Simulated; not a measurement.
# The substitutional impurity Al_Th in ThSiO4 (I4_1/amd) at charge 0

Aim: the structure, spin and electronic states of Al_Th in ThSiO4 (I4_1/amd) with charge 0. The model is a cell of 96 host atoms with 1 Th taken out and 1 Al put in.

Calculated with an electronic-structure code; plane-wave PAW DFT, PBEsol; relaxation and single points of a defect supercell.

## Step 1: The structure

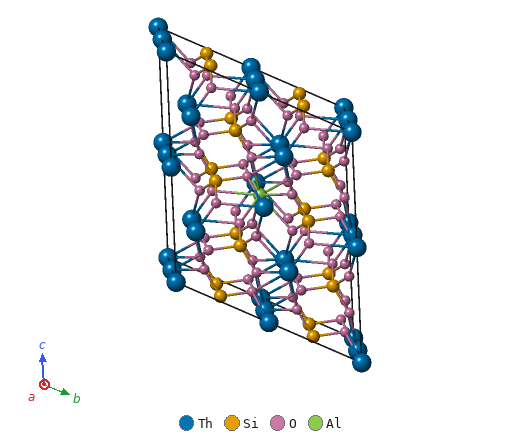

The starting structure, seen slightly off an axis (thorium blue, silicon orange, oxygen pink, aluminium green). Bonds to atoms that aren't drawn are left out. Some periodic images of atoms are drawn too.

The cell holds 96 atoms: 15 Th, 16 Si, 64 O and 1 Al. Cell: a = 11.891 Å, b = 11.891 Å, c = 11.891 Å, α = 106.3°, β = 106.3°, γ = 116.0°. It derives from ThSiO4 (space group I4_1/amd). Nearest the centre at fractional (0.750, 0.750, 0.500): Al85 at 0.00 Å, O79 at 2.36 Å, O95 at 2.36 Å, O90 at 2.36 Å, O82 at 2.36 Å, O56 at 2.45 Å, O48 at 2.45 Å, O89 at 2.45 Å.

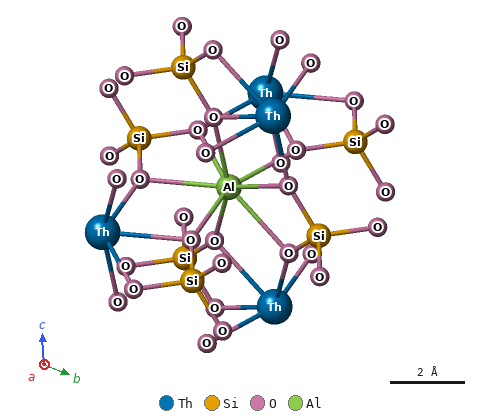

The atoms within 5 Å of the centre.

Screening for the image-charge correction: ε∞ = (3.70, 3.70, 3.93), ε0 = (13.49, 13.49, 12.00), from a response run on this crystal (DFPT, PBEsol) at that run's own cell.

The cell's shortest repeat is 11.9 Å.

Spin is on, and the cell's moment is fixed at 1 μB.

## Step 2: Geometry, PBEsol

Random displacements of about 0.05 Å break the site symmetry at the start, so that the relaxation can reach a distorted minimum if there is one. Forces are taken at the zone centre alone. The electron count is odd, so at least one spin is unpaired; this run locks the moment at 1 μB.

File q0_M1.relax/input.yaml:

```yaml
crystal:
  lattice:
    - [-3.56516472, 3.56516472, 3.15100378]
    - [3.56516472, -3.56516472, 3.15100378]
    - [3.56516472, 3.56516472, -3.15100378]
  atoms:
    - { symbol: Th, position: [0.5, 0.5, 0.0] }
    - { symbol: Th, position: [0.25, 0.75, 0.5] }
    - { symbol: Si, position: [0.0, 0.0, 0.0] }
    - { symbol: Si, position: [0.75, 0.25, 0.5] }
    - { symbol: O, position: [0.166937, 0.344175, 0.177237] }
    - { symbol: O, position: [0.7397, 0.416937, 0.322763] }
    - { symbol: O, position: [0.094175, 0.416937, 0.677237] }
    - { symbol: O, position: [0.166937, 0.9897, 0.822763] }
    - { symbol: O, position: [0.655825, 0.833063, 0.822763] }
    - { symbol: O, position: [0.583063, 0.2603, 0.677237] }
    - { symbol: O, position: [0.583063, 0.905825, 0.322763] }
    - { symbol: O, position: [0.0103, 0.833063, 0.177237] }
  supercell: [2, 2, 2]
  defects: [{ substitution: { at: 84, symbol: Al } }]
basis:
  ecutwfc: 420
  xc_grid: 2
hamiltonian:
  xc: pbesol
  pseudopotentials: { kind: paw, paw: { folder: soft_1 }, xc_functional: pbe }
kpoints:
  mp_grid: { grid: [1, 1, 1] }
magnetization:
  spin_polarized: true
  initial_magnetization: 1
  spin_locking: { lock_magnetization: hard }
scf:
  occupations: { method: fixed }
  max_iter: 100
output:
  forces: true
  charged_corrections:
    epsilon: [3.7, 3.7, 3.93]
    static_epsilon: [13.49, 13.49, 12.0]
    defect_position: [0.75, 0.75, 0.5]
relax:
  f_tol: 0.02
  max_steps: 60
  random_displacement: { amplitude: 0.05, seed: 9351 }
checkpoint:
  write: "../q0_M1.relax.run"
  compress: false
  write_wavefunctions: true
  write_every: 100000
```

Command:

```console
$ dft run input.yaml --threads 8 --pin off --max-ram 17899MiB --backend cpu --events-out ev --progress --plain --runs-dir out
```

Numbers of over 12 decimals in the logs are rounded to 6 here.

What it wrote:

```text
[... repeated set-up lines and file paths are left out, and long positions are rounded to six places ...]
Engine: dft, aarch64-unknown-linux-gnu
Pseudopotentials: kind: paw
Pseudopotential: Th, paw, valence charge 12, recommended cutoff 420 eV (normal), soft_1/Th.paw
Pseudopotential: Si, paw, valence charge 4, recommended cutoff 420 eV (normal), soft_1/Si.paw
Pseudopotential: O, paw, valence charge 6, recommended cutoff 420 eV (normal), soft_1/O.paw
Pseudopotential: Al, paw, valence charge 3, recommended cutoff 420 eV (normal), soft_1/Al.paw
Functional definition: PBEsol
  exchange = pbesol_x
  correlation = pbesol_c
Crystal: 96 atoms, lattice volume = 1281.617 Å³
Basis set: ecut = 420 eV, 25017 PW (Γ), exchange–correlation on 160×160×160 points (8 copies of the dense FFT grid, shifted against one another)
Bands: 412, of which v1, the nominal top of the filled ones, is band 316 counted from 1 (315 counted from 0)
Symmetry: 1 space group operations
k-points: 1
Non-local potential: Th, projectors of the file, l = 0: 3, l = 1: 2, l = 2: 2, l = 3: 3
Non-local potential: Si, projectors of the file, l = 0: 2, l = 1: 2, l = 2: 1
Non-local potential: O, projectors of the file, l = 0: 2, l = 1: 2, l = 2: 1
Non-local potential: Al, projectors of the file, l = 0: 2, l = 1: 2, l = 2: 1
PAW form: soft (Blöchl's): semilocal exchange-correlation on the pseudo side does not see the compensation charge
PAW frozen core: Th, regenerated for the run's functional, and the local potential with it (the file was generated under x = pbe(κ = 0.804, μ = 0.219515), c = pbe(β = 0.066725))
PAW frozen core: Si, regenerated for the run's functional, and the local potential with it (the file was generated under x = pbe(κ = 0.804, μ = 0.219515), c = pbe(β = 0.066725))
PAW frozen core: O, regenerated for the run's functional, and the local potential with it (the file was generated under x = pbe(κ = 0.804, μ = 0.219515), c = pbe(β = 0.066725))
PAW frozen core: Al, regenerated for the run's functional, and the local potential with it (the file was generated under x = pbe(κ = 0.804, μ = 0.219515), c = pbe(β = 0.066725))
PAW one-centre angular grid: Th, 590 points (default); XC on 64 Gauss nodes
PAW one-centre angular grid: Si, 110 points (default); XC on 64 Gauss nodes
PAW one-centre angular grid: O, 110 points (default); XC on 64 Gauss nodes
PAW one-centre angular grid: Al, 110 points (default); XC on 64 Gauss nodes
Initial density: superposition of atomic densities (chi_scale 0.1, normalization cell, long waves kept (reshape's long-wave potential 0.33 eV rms))
Starting moments: Σ|m| = 1 μB on 96 of 96 sites
Initial wavefunctions: pseudopotential atomic-orbital guess
Functional: x = pbesol(κ = 0.804, μ = 0.123457), c = pbesol(β = 0.046)
[...]
SCF 2 converged in 13 iterations: F = -242440.710177 eV  dr2 = 2.20e-6
relax step   2: F+E_penalty+E_count = -242440.71017686 eV  Δ(F+E_penalty+E_count) = -1.521e0 eV  max|allowed force component| = 2.322e0 eV/Å  Δτ_max = 0.1999 Å  (13 SCF iters, dr2 threshold 1.00e-4 eV, accepted)
[...]
Step failed. What follows is not a result of the run: it is the report of the last solve that finished, which converged after 13 SCF iterations.
Magnetization: 1.0000 μB (316.0000 up, 315.0000 down)
Absolute magnetization: 1.1699 μB (∫|ρ↑−ρ↓|, with the PAW one-centre terms)
Spin contamination: 0.0007 ħ² per cell (⟨S²⟩ above its minimum at these occupations)
Per-site moments (μB) at R_I (Å): [(-0.000278933, 0.964535), (0.000372952, 0.976620), (-4.734687915294868e-5, 0.660057), [... 93 left out ...]
Free energy (F): -242440.710177 eV
Harris-Foulkes:  -242440.710177 eV  (|F-HF|=3.70e-7)
Internal energy: -242440.710177 eV  (E = F + TS)
E sigma→0 (E₀):  -242440.710177 eV
Fermi energy:    7.393726 (↑ 7.363068, ↓ 7.393726) eV
--- Per-component energies (eV) ---
  E_band       = -913.549146
  E_kinetic    = 14962.258067
  E_local      = -30519.739484  (includes V_loc(G=0)·N_el)
  E_nonlocal   = 5974.378132
  E_hartree    = 10777.366746
  E_xc         = -14409.452545
  E_vxc        = -9344.722690  (∫ρ·V_xc dr)
  E_paw        = -193567.390056  (= ΣΔE_a)
  E_vpaw       = -3540.505714  (= ΣTr[D̂ρ^β])
  E_aug_tail   = 0.050292  (compensation charges beyond the density's cutoff)
  E_ewald      = -35663.020466
  E_core_change = 4.839139  (= ΣΔE_core)
  E_smearing   = -0.000000  (= −TS)
  E_closure    = 0.000000  (closes the sum)
  Σ components = -242440.710177   (vs F -242440.710177, Δ=0.00e0)
--- Forces (eV/Å), atoms counted from 1 ---
  atom   1  Th    -0.22089297     0.52811016     0.83571235
  atom   2  Th    -0.13851341     0.47909427    -1.06005935
  [... 45 atoms left out ...]
  atom  48  O     -0.13029157    -0.18691659    -0.76340991
  [... 7 atoms left out ...]
  atom  56  O      0.90634114    -0.11738375    -0.11356076
  [... 22 atoms left out ...]
  atom  79  O      0.16243417    -0.09359158    -0.12527242
  [... 1 atom left out ...]
  atom  81  O     -0.15078527     1.35322583     0.14532029
  atom  82  O      1.06693278     0.07613033    -0.14056738
  [... 2 atoms left out ...]
  atom  85  Al     0.23592390    -0.22256074    -0.04125175
  [... 1 atom left out ...]
  atom  87  Si    -0.02569825    -0.58432002     0.02080548
  [... 1 atom left out ...]
  atom  89  O     -0.43384376     0.00366078     0.09915587
  atom  90  O      0.14096558    -1.15160365     0.56999648
  [... 4 atoms left out ...]
  atom  95  O     -0.60393933     0.13587076    -0.36724801
  [... 1 atom left out ...]
  max |Σ_I F_I| component: 2.57e-4 eV/Å
--- Band table (eV) ---
  k-point 0 ↑: bands = ["-29.6225", "-29.5581", "-29.5364", "-29.3917", [... 404 left out ...] "13.5225", "13.5481", "13.5909", "13.6292"]
  k-point 0 ↓: bands = ["-29.6228", "-29.5580", "-29.5363", "-29.3915", [... 404 left out ...] "13.5335", "13.5514", "13.5587", "13.5958"]
End of that report.
Error: did not converge after 100 iterations: dr2 = 9.25e-3 (threshold 1.00e-4), under the density mixer `msr1`, which `scf.mixing.algorithm: auto` chose by the deck's other keys (type `scf.mixing.algorithm: msr1` to keep it); [...]
```

Run time: 1.7 min. Hardware: 8 threads of Arm Neoverse V2, shared host; peak memory 2.9 GiB.

No converged result was reached; the numbers in the log don't describe the system.

The program's message: “Error: did not converge after 100 iterations: dr2 = 9.25e-3 (threshold 1.00e-4), under the density mixer `msr1`, which `scf.mixing.algorithm: auto` chose by the deck's other keys (type `scf.mixing.alg …”

## Step 3: Geometry

Each atom starts 0.05 Å or so off its site in a random direction: a symmetric start keeps its symmetry, and would miss off-centre moves and Jahn–Teller distortions. Forces are taken at the zone centre alone. The electron count is odd, so at least one spin is unpaired; this run locks the moment at 1 μB.

The mend: a small smearing, so that levels that cross can share an electron.

q0_M1.relax_smeared/input.yaml, as its differences from q0_M1.relax/input.yaml of step 2:

```diff
@@ -33,3 +33,3 @@
 scf:
-  occupations: { method: fixed }
+  occupations: { method: fermi_dirac, width: 0.01 }
   max_iter: 100
@@ -46,3 +46,3 @@
 checkpoint:
-  write: "../q0_M1.relax.run"
+  write: "../q0_M1.relax_smeared.run"
   compress: false
```

What it wrote:

```text
[...]
Crystal: 96 atoms, lattice volume = 1281.617 Å³
Basis set: ecut = 420 eV, 25017 PW (Γ), exchange–correlation on 160×160×160 points (8 copies of the dense FFT grid, shifted against one another)
Bands: 412, of which v1, the nominal top of the filled ones, is band 316 counted from 1 (315 counted from 0)
Symmetry: 1 space group operations
k-points: 1
[...]
Starting moments: Σ|m| = 1 μB on 96 of 96 sites
[...]
SCF iter   1: F=—  HF=-242468.887210 eV  |F-HF|=—  |Δ(HF+E_count)|=         —  Δρ=3.56e-2 (↑3.37e-2 ↓3.56e-2)  dr2=1.10e2  dr2_m=3.26e-1  M=1.000 μB ∫|m|=1.073 μB  β_m=0.30  ethr=3.10e-3  ⟨swp⟩=6.0  Hψ=3240  notcnv=0  defer=18
[...]
SCF iter  19: F=-242439.197350 eV  HF=-242439.197351 eV  |F-HF|=4.05e-7  |Δ(HF+E_count)|=   7.65e-8  Δρ=4.87e-6 (↑1.50e-6 ↓4.87e-6)  dr2=6.13e-7  dr2_m=4.78e-8  M=1.000 μB ∫|m|=1.140 μB  ethr=1.12e-10  ⟨swp⟩=2.0  Hψ=1445  notcnv=0
SCF 1 converged in 19 iterations: F = -242439.197350 eV  dr2 = 6.13e-7
[...]
relax step   1: F+E_penalty+E_count = -242439.19735034 eV  Δ(F+E_penalty+E_count) = +0.000e0 eV  max|allowed force component| = 3.780e0 eV/Å  Δτ_max = 0.0000 Å  (19 SCF iters, dr2 threshold 1.00e-5 eV, accepted)
[... the SCF cycles and remarks between the steps are left out from here to the last step ...]
relax step   2: F+E_penalty+E_count = -242440.81659582 eV  Δ(F+E_penalty+E_count) = -1.619e0 eV  max|allowed force component| = 2.183e0 eV/Å  Δτ_max = 0.1929 Å  (12 SCF iters, dr2 threshold 1.00e-4 eV, accepted)
relax step   3: F+E_penalty+E_count = -242442.47446698 eV  Δ(F+E_penalty+E_count) = -1.658e0 eV  max|allowed force component| = 8.364e-1 eV/Å  Δτ_max = 0.2000 Å  (11 SCF iters, dr2 threshold 1.00e-4 eV, accepted)
relax step   4: F+E_penalty+E_count = -242442.72842242 eV  Δ(F+E_penalty+E_count) = -2.540e-1 eV  max|allowed force component| = 7.261e-1 eV/Å  Δτ_max = 0.0708 Å  (9 SCF iters, dr2 threshold 1.00e-4 eV, accepted)
relax step   5: F+E_penalty+E_count = -242442.89700563 eV  Δ(F+E_penalty+E_count) = -1.686e-1 eV  max|allowed force component| = 3.986e-1 eV/Å  Δτ_max = 0.1729 Å  (10 SCF iters, dr2 threshold 7.74e-5 eV, accepted)
relax step   6: F+E_penalty+E_count = -242443.03206225 eV  Δ(F+E_penalty+E_count) = -1.351e-1 eV  max|allowed force component| = 4.939e-1 eV/Å  Δτ_max = 0.2000 Å  (12 SCF iters, dr2 threshold 4.79e-5 eV, accepted)
relax step   7: F+E_penalty+E_count = -242443.07793879 eV  Δ(F+E_penalty+E_count) = -4.588e-2 eV  max|allowed force component| = 3.072e-1 eV/Å  Δτ_max = 0.0650 Å  (9 SCF iters, dr2 threshold 7.35e-5 eV, accepted)
relax step   8: F+E_penalty+E_count = -242443.09713402 eV  Δ(F+E_penalty+E_count) = -1.920e-2 eV  max|allowed force component| = 2.581e-1 eV/Å  Δτ_max = 0.0397 Å  (9 SCF iters, dr2 threshold 3.65e-5 eV, accepted)
relax step   9: F+E_penalty+E_count = -242443.10276947 eV  Δ(F+E_penalty+E_count) = -5.635e-3 eV  max|allowed force component| = 3.780e-2 eV/Å  Δτ_max = 0.0156 Å  (8 SCF iters, dr2 threshold 2.58e-5 eV, accepted)
relax step  10: F+E_penalty+E_count = -242443.10317903 eV  Δ(F+E_penalty+E_count) = -4.096e-4 eV  max|allowed force component| = 2.324e-2 eV/Å  Δτ_max = 0.0089 Å  (12 SCF iters, accepted)
SCF iter   1: F=—  HF=-242443.101431 eV  |F-HF|=—  |Δ(HF+E_count)|=         —  Δρ=2.12e-4 (↑7.71e-5 ↓2.12e-4)  dr2=8.82e-4  dr2_m=1.21e-4  M=1.000 μB ∫|m|=1.135 μB  β_m=0.30  ethr=2.06e-6  ⟨swp⟩=4.0  Hψ=1838  notcnv=0  defer=174
[...]
SCF iter   9: F=-242443.103313 eV  HF=-242443.103313 eV  |F-HF|=1.43e-9  |Δ(HF+E_count)|=   3.06e-9  Δρ=3.09e-7 (↑1.41e-7 ↓3.09e-7)  dr2=2.38e-9  dr2_m=1.58e-10  M=1.000 μB ∫|m|=1.136 μB  ethr=1.98e-12  ⟨swp⟩=1.0  Hψ=1897  notcnv=0
SCF 11 converged in 9 iterations: F = -242443.103313 eV  dr2 = 2.38e-9
relax step  11: F+E_penalty+E_count = -242443.10331251 eV  Δ(F+E_penalty+E_count) = -1.335e-4 eV  max|allowed force component| = 9.506e-3 eV/Å  Δτ_max = 0.0027 Å  (9 SCF iters, accepted)
NSCF: frozen V_eff on 1 k-points
the band table was solved once a step of the walk had ended and its energy, with any forces and stress, was formed, with the checks that follow a solve (3539 applications of the Hamiltonian). They found nothing against the state; [...]
SCF converged after 9 iterations
Stability checked in part: among states of this total moment the steps that led to this state did not find it unstable. No probe was made; neither looks for a lower state of another moment (fixed_total_moment; see scf.lower_state_search)
Magnetization: 1.0000 μB (316.0000 up, 315.0000 down)
Absolute magnetization: 1.1376 μB (∫|ρ↑−ρ↓|, with the PAW one-centre terms)
[...]
Per-site moments (μB) at R_I (Å): [(-6.69179774802303e-5, 0.966683), (7.676577481173803e-5, 0.967384), (-0.000172997, 0.676763), [... 93 left out ...]
Free energy (F): -242443.103313 eV
[...]
Internal energy: -242443.095149 eV  (E = F + TS)
E sigma→0 (E₀):  -242443.099231 eV
Entropy (-TS):   -0.008164 eV (-0.085 meV/atom)
Fermi energy:    7.366436 (↑ 9.720797, ↓ 7.366119) eV
[...]
--- Forces (eV/Å), atoms counted from 1 ---
  atom   1  Th    -0.00000540     0.00072021    -0.00097736
  atom   2  Th     0.00066919    -0.00002253     0.00068701
  [... 45 atoms left out ...]
  atom  48  O     -0.00021762    -0.00021562    -0.00316659
  [... 7 atoms left out ...]
  atom  56  O      0.00287440    -0.00086240    -0.00459935
  [... 22 atoms left out ...]
  atom  79  O     -0.00019809    -0.00118510    -0.00014872
  [... 1 atom left out ...]
  atom  81  O     -0.00078451    -0.00193659    -0.00562457
  atom  82  O      0.00024742     0.00136564    -0.00177656
  [... 2 atoms left out ...]
  atom  85  Al     0.00071407    -0.00623197    -0.00252163
  [... 1 atom left out ...]
  atom  87  Si    -0.00108866    -0.00101254     0.00950578
  [... 1 atom left out ...]
  atom  89  O     -0.00177204    -0.00084797    -0.00449015
  atom  90  O     -0.00075996    -0.00143925    -0.00052585
  [... 4 atoms left out ...]
  atom  95  O      0.00066446     0.00136594    -0.00060885
  [... 1 atom left out ...]
  max |Σ_I F_I| component: 2.71e-5 eV/Å
--- Band table (eV) ---
[...]
--- Relaxed structure (11 steps of the walk, 11 accepted, 0 SCFs on fresh bases) ---
  F+E_penalty+E_count = -242443.10331251 eV   max|allowed force component| = 9.506e-3 eV/Å
  atoms:
    - { symbol: Th, position: [0.249292, 0.248987, -0.001190] }
    - { symbol: Th, position: [0.132001, 0.378549, 0.253883] }
    [... 45 atoms left out ...]
    - { symbol: O, position: [-0.021618, 0.902792, 0.576019] }
    [... 7 atoms left out ...]
    - { symbol: O, position: [0.579894, 0.488679, 0.412316] }
    [... 22 atoms left out ...]
    - { symbol: O, position: [0.573378, 0.718157, 0.355653] }
    [... 1 atom left out ...]
    - { symbol: O, position: [0.827527, 0.921156, 0.406823] }
    - { symbol: O, position: [0.784350, 0.652370, 0.349769] }
    [... 2 atoms left out ...]
    - { symbol: Al, position: [0.766828, 0.794297, 0.472965] }
    [... 1 atom left out ...]
    - { symbol: Si, position: [0.502701, 0.499634, 0.503525] }
    [... 1 atom left out ...]
    - { symbol: O, position: [0.579899, 0.668034, 0.591662] }
    - { symbol: O, position: [0.872454, 0.706733, 0.666203] }
    [... 4 atoms left out ...]
    - { symbol: O, position: [0.784338, 0.934992, 0.632406] }
    [... 1 atom left out ...]
```

Run time: 2.7 min. Hardware: 8 threads; peak memory 3.2 GiB; 21 min of CPU time.

Relaxation path:

| step | energy less that of the first step (eV) | largest force component (eV/Å) |
| --- | --- | --- |
| 1 | 0.0000 | 3.7801 |
| 2 | -1.6192 | 2.1828 |
| 3 | -3.2771 | 0.8364 |
| 4 | -3.5311 | 0.7261 |
| 5 | -3.6997 | 0.3986 |
| 6 | -3.8347 | 0.4939 |
| 7 | -3.8806 | 0.3072 |
| 8 | -3.8998 | 0.2581 |
| 9 | -3.9054 | 0.0378 |
| 10 | -3.9058 | 0.0232 |
| 11 | -3.9060 | 0.0095 |

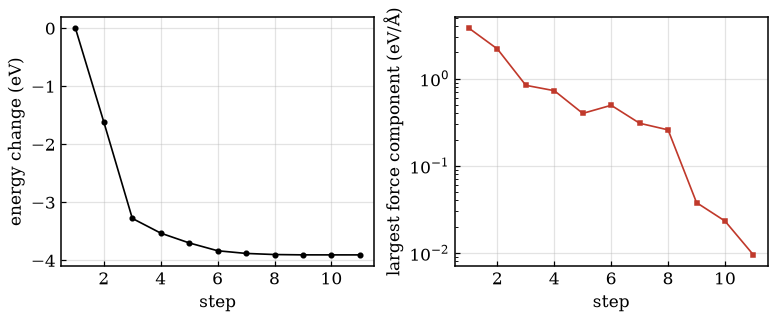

Energy and largest force along the relaxation.

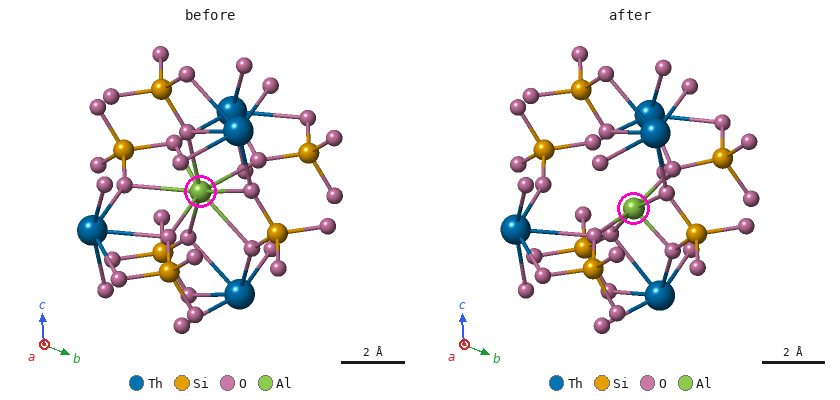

Before and after: the atoms that start within 5 Å of the centre. Al85, which moves most, is ringed if it is among them.

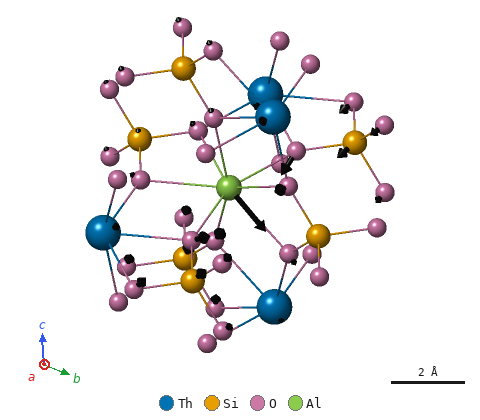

Displacements in the relaxation from the typed sites near the centre, exaggerated, the mean shift taken out; the longest in the cell stands for 0.68 Å.

The atoms that moved most (Å, from the sites as typed, ahead of the random displacement, the mean shift of all atoms taken out):

| atom | dx | dy | dz | length |
| --- | --- | --- | --- | --- |
| Al85 | 0.000 | -0.389 | 0.556 | 0.678 |
| O95 | -0.286 | -0.131 | 0.024 | 0.316 |
| O82 | 0.286 | -0.131 | 0.025 | 0.315 |
| O79 | 0.000 | 0.239 | 0.119 | 0.267 |
| O48 | 0.000 | -0.183 | -0.176 | 0.254 |
| Si28 | 0.000 | 0.241 | 0.069 | 0.251 |
| Si64 | -0.224 | -0.037 | -0.024 | 0.228 |
| Si76 | 0.224 | -0.037 | -0.024 | 0.228 |

The largest force component ends at 0.0095 eV/Å, within the tolerance of 0.02 eV/Å. The energy fell by 3.91 eV, counted from the randomly displaced start.

Neighbours of Al85 at the end:

| atom | distance (Å) |
| --- | --- |
| O81 | 1.856 |
| O79 | 1.929 |
| O48 | 2.007 |
| O95 | 2.032 |
| O82 | 2.032 |
| Si15 | 2.623 |
| O90 | 2.968 |
| O56 | 3.036 |
| O89 | 3.036 |

(Continued in part 2 of 2.)

[Logs are printed without paths, hosts, clocks, repeated set-up lines and the standing remarks that a program may print on its own settings, such as how far it seeks lower states.]

[Hosts, paths, dates, database ids (printed as entryN), source tags and the programs' standing remarks are cut or masked in the printed files.]

[A defect's name tells the site on which it was built; relaxed atoms can leave that site.]

[For some hosts the program warned that the k-mesh of the response run may be too coarse for force constants and the static dielectric constant; such warnings are not shown here.]
